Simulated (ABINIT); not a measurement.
## AlAs (F-43m): G0W0 in ABINIT against the exchange cutoff

How does the gap of AlAs (F-43m) converge in the exchange cutoff?

Method: LDA and many-body steps on it, plane waves, in ABINIT 10.8.3.

## (1) The starting structure

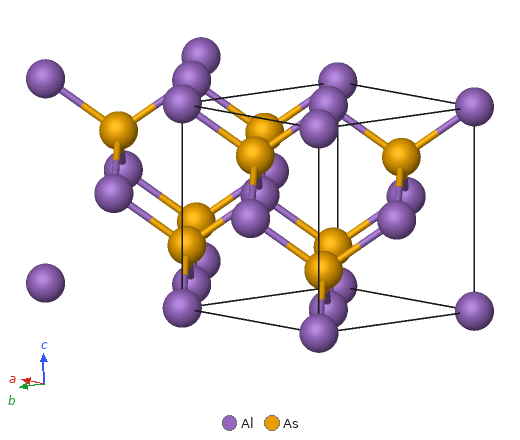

The cell as given, from a free direction (aluminium purple, arsenic orange). 2×1×1 cells are drawn. This picture shows the conventional cell, with its axes. Bonds to atoms that aren't drawn are left out. Some periodic images of atoms are drawn too.

The cell and positions come from the Crystallography Open Database and are kept as given unless a step says otherwise.

## (2) Screening, 4×4×4 mesh, 27 bands, screening to 106.1 eV

This step: ABINIT 10.8.3; RPA screening on LDA, plane waves, norm-conserving pseudopotentials.

The RPA dielectric matrix is built and inverted for each q.

The input, run.abi:

```
acell 3*1.0 Angstrom
rprim 
  0.000000000000 2.830400000000 2.830400000000
  2.830400000000 0.000000000000 2.830400000000
  2.830400000000 2.830400000000 -0.000000000000
ntypat 2
znucl 13 33
natom 2
typat 1 2
xred 
  0.000000000000 0.000000000000 0.000000000000
  0.250000000000 0.250000000000 0.250000000000
pp_dirpath "pseudos"
pseudos "Al.upf, As.upf"
ecut 34
ngkpt 4 4 4
nshiftk 1
shiftk 0 0 0
kptopt 1
chksymbreak 0
istwfk *1
occopt 1
irdwfk 1
optdriver 3
nband 27
ecuteps 3.9
inclvkb 2
awtr 1
symchi 1
indata_prefix "in"
outdata_prefix "out"
tmpdata_prefix "tmp"
```

Launch:

```
OMP_NUM_THREADS=1 mpirun -n 4 abinit run.abi > log
```

The program printed:

```text
.Version 10.8.3 of ABINIT. v10.8.2 released Aug 2026.

 Symmetries : space group F-4 3 m (#216); Bravais cF (face-center cubic)
[... echo of the input left out ...]
== DATASET  1 ==================================================================
-   mpi_nproc: 4, omp_nthreads: 1 (-1 if OMP is not activated)

--- !DatasetInfo
iteration_state: {dtset: 1, }
dimensions: {natom: 2, nkpt: 8, mband: 27, nsppol: 1, nspinor: 1, nspden: 1, mpw: 2914, }
cutoff_energies: {ecut:  34.0, pawecutdg:  -1.0, }
electrons: {nelect:   1.80000000E+01, charge:   0.00000000E+00, occopt:   1.00000000E+00, tsmear:   1.00000000E-02, }

 SCREENING: Calculation of the susceptibility and dielectric matrices

 Based on a program developped by R.W. Godby, V. Olevano, G. Onida, and L. Reining.
 Incorporated in ABINIT by V. Olevano, G.-M. Rignanese, and M. Torrent.
.Using double precision arithmetic ; gwpc =  8

[... cell and pseudopotentials left out ...]
--------------------------------------------------------------------------------

 ==== K-mesh for the wavefunctions ====
 Number of points in the irreducible wedge :     8
[... list of points left out ...]
 Together with 24 symmetry operations and time-reversal symmetry
 yields    64 points in the full Brillouin Zone.

 ==== Q-mesh for the screening function ====
 Number of points in the irreducible wedge :     8
[... list of points left out ...]
 Together with 24 symmetry operations and time-reversal symmetry
 yields    64 points in the full Brillouin Zone.

 setmesh: FFT mesh size selected  =    27x   27x   27
          total number of points  =        19683

 vcoul_init : cutoff-mode = AUXILIARY_FUNCTION
 q-points for optical limit:   1
     1)      0.000010    0.000020    0.000030

- screening: taking advantage of time-reversal symmetry
- Maximum band index for partially occupied states nbvw = 9
- Remaining bands to be divided among processors   nbcw = 18
- Number of bands treated by each node ~4

 Number of electrons calculated from density =   18.0000; Expected =   18.0000
 average of density, n =  0.058817
 r_s =    1.5952
 omega_plasma =   23.3941 [eV]

 calculating chi0 at frequencies [eV] :
  1    0.000000E+00    0.000000E+00
  2    0.000000E+00    2.339413E+01

--------------------------------------------------------------------------------
  q-point number  1        q = ( 0.000000, 0.000000, 0.000000) [r.l.u.]
--------------------------------------------------------------------------------
[... chi0 elements left out ...]
 For q-point:  0.000010 0.000020 0.000030
  dielectric constant =  15.7235
  dielectric constant without local fields =  17.6666

  Average fulfillment of the sum rule on Im[epsilon] for q-point    1 :     26.78  [%]
[... wings left out ...]
  q-point number  2        q = ( 0.250000, 0.000000, 0.000000) [r.l.u.]
--------------------------------------------------------------------------------
[... chi0 elements left out ...]
  Average fulfillment of the sum rule on Im[epsilon] for q-point    2 :     42.76  [%]

 [... 6 further q-points ...]
```

Run time: 5.3 s. Hardware: 4 MPI ranks of Arm Neoverse V1, shared host; peak memory 0.43 GiB.

This step gave:

* ε∞ with local fields, on this mesh, along the program's q direction: 15.72
* the same without local fields: 17.67
* plasma frequency: 23.39 eV
* plane waves in the screening matrix: 113

Local fields lower ε∞ by 11 %. On a Γ-centred mesh this coarse the value itself is usually too large, while a short band sum pulls it down.

## (3) 3.4 Ha

This step: G0W0 on LDA, plane waves, norm-conserving pseudopotentials.

Edit run.abi of step 2 so:

```diff
@@ -23,8 +23,17 @@
 irdwfk 1
-optdriver 3
+optdriver 4
 nband 27
+gwcalctyp 0
+ecutsigx 3.4
+symsigma 1
+nkptgw 2
+kptgw 
+  0.0000000000 0.0000000000 0.0000000000
+  0.5000000000 0.5000000000 0.0000000000
+bdgw 
+  7 13
+  8 11
 ecuteps 3.9
-inclvkb 2
-awtr 1
-symchi 1
+irdscr 1
+ppmodel 1
 indata_prefix "in"
```

The program printed:

```text
.Version 10.8.3 of ABINIT. v10.8.2 released Aug 2026.

 Symmetries : space group F-4 3 m (#216); Bravais cF (face-center cubic)
[... echo of the input left out ...]
== DATASET  1 ==================================================================
-   mpi_nproc: 4, omp_nthreads: 1 (-1 if OMP is not activated)

--- !DatasetInfo
iteration_state: {dtset: 1, }
dimensions: {natom: 2, nkpt: 8, mband: 27, nsppol: 1, nspinor: 1, nspden: 1, mpw: 2914, }
cutoff_energies: {ecut:  34.0, pawecutdg:  -1.0, }
electrons: {nelect:   1.80000000E+01, charge:   0.00000000E+00, occopt:   1.00000000E+00, tsmear:   1.00000000E-02, }

 SIGMA: Calculation of the GW corrections

 Based on a program developped by R.W. Godby, V. Olevano, G. Onida, and L. Reining.
 Incorporated in ABINIT by V. Olevano, G.-M. Rignanese, and M. Torrent.
.Using double precision arithmetic ; gwpc =  8

[... cell and pseudopotentials left out ...]
--------------------------------------------------------------------------------

 ==== K-mesh for the wavefunctions ====
 Number of points in the irreducible wedge :     8
[... list of points left out ...]
 Together with 24 symmetry operations and time-reversal symmetry
 yields    64 points in the full Brillouin Zone.

 ==== Q-mesh for screening function ====
 Number of points in the irreducible wedge :     8
[... list of points left out ...]
 Together with 24 symmetry operations and time-reversal symmetry
 yields    64 points in the full Brillouin Zone.

 vcoul_init : cutoff-mode = AUXILIARY_FUNCTION
 q-points for optical limit:   1
     1)      0.000010    0.000020    0.000030
 setmesh: FFT mesh size selected  =    25x   25x   25
          total number of points  =        15625

 Number of electrons calculated from density =   18.0000; Expected =   18.0000
 average of density, n =  0.058817
 r_s =    1.5952
 omega_plasma =   23.3941 [eV]

 === KS Band Gaps ===
  >>>> For spin  1
   Minimum direct gap =   1.8347 [eV], located at k-point      :   0.0000  0.0000  0.0000
   Fundamental gap    =   1.3509 [eV], Top of valence bands at :   0.0000  0.0000  0.0000
                                       Bottom of conduction at :   0.5000  0.5000  0.0000
 SIGMA fundamental parameters:
 PLASMON POLE MODEL  1
 number of plane-waves for SigmaX                   89
 number of plane-waves for SigmaC and W             89
 number of plane-waves for wavefunctions          2891
 number of bands                                    27
 number of independent spin polarizations            1
 number of spinorial components                      1
 number of k-points in IBZ                           8
 number of q-points in IBZ                           8
 number of symmetry operations                      24
 number of k-points in BZ                           64
 number of q-points in BZ                           64
 number of frequencies for dSigma/dE                 9
 frequency step for dSigma/dE [eV]                0.25
 number of omega for Sigma on real axis              0
 max omega for Sigma on real axis  [eV]           0.00
 zcut for avoiding poles [eV]                     0.10

 EPSILON^-1 parameters (SCR file):
 dimension of the eps^-1 matrix on file            113
 dimension of the eps^-1 matrix used                89
 number of plane-waves for wavefunctions          2891
 number of bands                                    27
 number of q-points in IBZ                           8
 number of frequencies                               2
 number of real frequencies                          1
 number of imag frequencies                          1

 matrix elements of self-energy operator (all in [eV])

 Perturbative Calculation

--- !SelfEnergy_ee
iteration_state: {dtset: 1, }
kpoint     : [   0.000,    0.000,    0.000, ]
spin       : 1
KS_gap     :    1.835
QP_gap     :    3.347
Delta_QP_KS:    1.512
data: !SigmaeeData |
     Band     E0 <VxcDFT>   SigX SigC(E0)      Z dSigC/dE  Sig(E)    E-E0       E
        7   3.709 -12.770 -14.609   2.228   0.788  -0.269 -12.464   0.306   4.015
        8   3.709 -12.770 -14.609   2.228   0.788  -0.269 -12.464   0.306   4.015
        9   3.709 -12.770 -14.609   2.228   0.788  -0.269 -12.464   0.306   4.015
       10   5.544 -11.842  -6.347  -3.208   0.795  -0.258 -10.024   1.818   7.362
       11   7.973  -9.499  -4.679  -3.685   0.788  -0.269  -8.605   0.894   8.867
       12   7.973  -9.499  -4.679  -3.685   0.788  -0.269  -8.605   0.894   8.867
       13   7.973  -9.499  -4.679  -3.685   0.788  -0.269  -8.605   0.894   8.867

--- !SelfEnergy_ee
iteration_state: {dtset: 1, }
kpoint     : [   0.500,    0.500,    0.000, ]
spin       : 1
KS_gap     :    3.523
QP_gap     :    4.358
Delta_QP_KS:    0.835
data: !SigmaeeData |
     Band     E0 <VxcDFT>   SigX SigC(E0)      Z dSigC/dE  Sig(E)    E-E0       E
        8   1.536 -11.442 -14.153   2.645   0.771  -0.298 -11.493  -0.051   1.485
        9   1.536 -11.442 -14.153   2.645   0.771  -0.298 -11.493  -0.051   1.485
       10   5.060  -8.534  -4.307  -3.251   0.803  -0.245  -7.750   0.784   5.844
       11   5.922  -9.156  -4.879  -3.196   0.801  -0.248  -8.290   0.866   6.788

== END DATASET(S) ==============================================================
================================================================================

 -outvars: echo values of variables after computation  --------
           etotal      0.0000000000E+00
            nband          27
             nkpt           8
          spgroup         216
 [... the other variables as echoed above ...]

 Calculation completed.
```

The job ended after 2.9 s (4 MPI ranks; peak memory 0.1 GiB).

This step gave:

| Quantity | Value |
| --- | --- |
| G0W0 gap on the points computed | 1.829 eV |
| starting gap on the mesh | 1.351 eV |
| k of the valence top | 0, 0, 0 |
| k of the conduction bottom | 0.5, 0.5, 0 |
| Z at the valence top | 0.788 |
| Z at the conduction bottom | 0.803 |
| least direct G0W0 gap on the computed points | 3.347 eV |

## (4) 6.8 Ha

Edit run.abi of step 3 so:

```diff
@@ -26,3 +26,3 @@
 gwcalctyp 0
-ecutsigx 3.4
+ecutsigx 6.8
 symsigma 1
```

The program printed:

```text
.Version 10.8.3 of ABINIT. v10.8.2 released Aug 2026.

 Symmetries : space group F-4 3 m (#216); Bravais cF (face-center cubic)
[... echo of the input left out ...]
== DATASET  1 ==================================================================
-   mpi_nproc: 4, omp_nthreads: 1 (-1 if OMP is not activated)

--- !DatasetInfo
iteration_state: {dtset: 1, }
dimensions: {natom: 2, nkpt: 8, mband: 27, nsppol: 1, nspinor: 1, nspden: 1, mpw: 2914, }
cutoff_energies: {ecut:  34.0, pawecutdg:  -1.0, }
electrons: {nelect:   1.80000000E+01, charge:   0.00000000E+00, occopt:   1.00000000E+00, tsmear:   1.00000000E-02, }

 SIGMA: Calculation of the GW corrections

 Based on a program developped by R.W. Godby, V. Olevano, G. Onida, and L. Reining.
 Incorporated in ABINIT by V. Olevano, G.-M. Rignanese, and M. Torrent.
.Using double precision arithmetic ; gwpc =  8

[... cell and pseudopotentials left out ...]
--------------------------------------------------------------------------------

 ==== K-mesh for the wavefunctions ====
 Number of points in the irreducible wedge :     8
[... list of points left out ...]
 Together with 24 symmetry operations and time-reversal symmetry
 yields    64 points in the full Brillouin Zone.

 ==== Q-mesh for screening function ====
 Number of points in the irreducible wedge :     8
[... list of points left out ...]
 Together with 24 symmetry operations and time-reversal symmetry
 yields    64 points in the full Brillouin Zone.

 vcoul_init : cutoff-mode = AUXILIARY_FUNCTION
 q-points for optical limit:   1
     1)      0.000010    0.000020    0.000030
 setmesh: FFT mesh size selected  =    30x   30x   30
          total number of points  =        27000

 Number of electrons calculated from density =   18.0000; Expected =   18.0000
[...]
number of omega for Sigma on real axis              0
 max omega for Sigma on real axis  [eV]           0.00
 zcut for avoiding poles [eV]                     0.10

 EPSILON^-1 parameters (SCR file):
 dimension of the eps^-1 matrix on file            113
 dimension of the eps^-1 matrix used               113
 number of plane-waves for wavefunctions          2891
 number of bands                                    27
 number of q-points in IBZ                           8
 number of frequencies                               2
 number of real frequencies                          1
 number of imag frequencies                          1

 matrix elements of self-energy operator (all in [eV])

 Perturbative Calculation

--- !SelfEnergy_ee
iteration_state: {dtset: 1, }
kpoint     : [   0.000,    0.000,    0.000, ]
spin       : 1
KS_gap     :    1.835
QP_gap     :    3.009
Delta_QP_KS:    1.174
data: !SigmaeeData |
     Band     E0 <VxcDFT>   SigX SigC(E0)      Z dSigC/dE  Sig(E)    E-E0       E
        7   3.709 -12.770 -15.058   2.225   0.787  -0.270 -12.819  -0.049   3.660
        8   3.709 -12.770 -15.058   2.225   0.787  -0.270 -12.819  -0.049   3.660
        9   3.709 -12.770 -15.058   2.225   0.787  -0.270 -12.819  -0.049   3.660
[...]
--- !SelfEnergy_ee
iteration_state: {dtset: 1, }
kpoint     : [   0.500,    0.500,    0.000, ]
spin       : 1
KS_gap     :    3.523
QP_gap     :    4.461
Delta_QP_KS:    0.937
data: !SigmaeeData |
     Band     E0 <VxcDFT>   SigX SigC(E0)      Z dSigC/dE  Sig(E)    E-E0       E
[...]
10   5.060  -8.534  -4.469  -3.248   0.803  -0.245  -7.877   0.656   5.716
       11   5.922  -9.156  -4.980  -3.195   0.801  -0.248  -8.370   0.786   6.708

== END DATASET(S) ==============================================================
================================================================================

 -outvars: echo values of variables after computation  --------
           etotal      0.0000000000E+00
            nband          27
             nkpt           8
          spgroup         216
 [... the other variables as echoed above ...]

 Calculation completed.
```

Run time: 3.2 s. Hardware: 4 MPI ranks; peak memory 0.38 GiB; 12 s of CPU time.

This step gave:

```
G0W0 gap on the points computed              : 2.056 eV
starting gap on the mesh                     : 1.351 eV
k of the valence top                         : 0, 0, 0
k of the conduction bottom                   : 0.5, 0.5, 0
Z at the valence top                         : 0.787
Z at the conduction bottom                   : 0.803
least direct G0W0 gap on the computed points : 3.008 eV
```

## (5) 13.6 Ha

The self-energy is evaluated for the states that the input lists, and the levels follow from it, in one-shot runs by the linearised quasiparticle equation.

Edit run.abi of step 4 so:

```diff
@@ -26,3 +26,3 @@
 gwcalctyp 0
-ecutsigx 6.8
+ecutsigx 13.6
 symsigma 1
```

The program printed:

```text
.Version 10.8.3 of ABINIT. v10.8.2 released Aug 2026.

 Symmetries : space group F-4 3 m (#216); Bravais cF (face-center cubic)
[... echo of the input left out ...]
== DATASET  1 ==================================================================
-   mpi_nproc: 4, omp_nthreads: 1 (-1 if OMP is not activated)

--- !DatasetInfo
iteration_state: {dtset: 1, }
dimensions: {natom: 2, nkpt: 8, mband: 27, nsppol: 1, nspinor: 1, nspden: 1, mpw: 2914, }
cutoff_energies: {ecut:  34.0, pawecutdg:  -1.0, }
[...]
Band     E0 <VxcDFT>   SigX SigC(E0)      Z dSigC/dE  Sig(E)    E-E0       E
[...]
10   5.060  -8.534  -4.548  -3.248   0.803  -0.245  -7.941   0.593   5.653
       11   5.922  -9.156  -5.032  -3.195   0.801  -0.248  -8.412   0.744   6.666

== END DATASET(S) ==============================================================
================================================================================

 -outvars: echo values of variables after computation  --------
           etotal      0.0000000000E+00
            nband          27
             nkpt           8
          spgroup         216
 [... the other variables as echoed above ...]

 Calculation completed.
```

It took 3.3 s on 4 MPI ranks; peak memory 0.38 GiB.

This step gave:

```yaml
g0w0_gap_on_the_points_computed: 2.153 eV
starting_gap_on_the_mesh: 1.351 eV
k_of_the_valence_top: 0, 0, 0
k_of_the_conduction_bottom: 0.5, 0.5, 0
least_direct_g0w0_gap_on_the_computed_points: 2.848 eV
```

The gap on the mesh goes from 1.35 eV to 2.15 eV, a correction of +0.80 eV.

(Part 1 of 2 ends here.)

[Paths, hosts, dates, memory and timing lines, banners, echoed tables and standing remarks are left out of the program output.]

[Logs are printed without paths, hosts, clocks, repeated set-up lines and the standing remarks that a program may print on its own settings, such as how far it seeks lower states.]

[Runs of the session that timed out or met a known fault of the program may be left out.]

[Hosts, paths, dates, database ids (printed as entryN), source tags and the programs' standing remarks are cut or masked in the printed files.]

[G0W0 gaps are taken among the corrected bands and points alone; a level outside them can change the order at an edge.]

[Where the unnamed code stands beside ABINIT at settings called matched, ABINIT's density can come from a denser mesh and the files from another edition; pairs whose starting gaps differed by over 0.03 eV were left out, so agreement reads better than it is.]
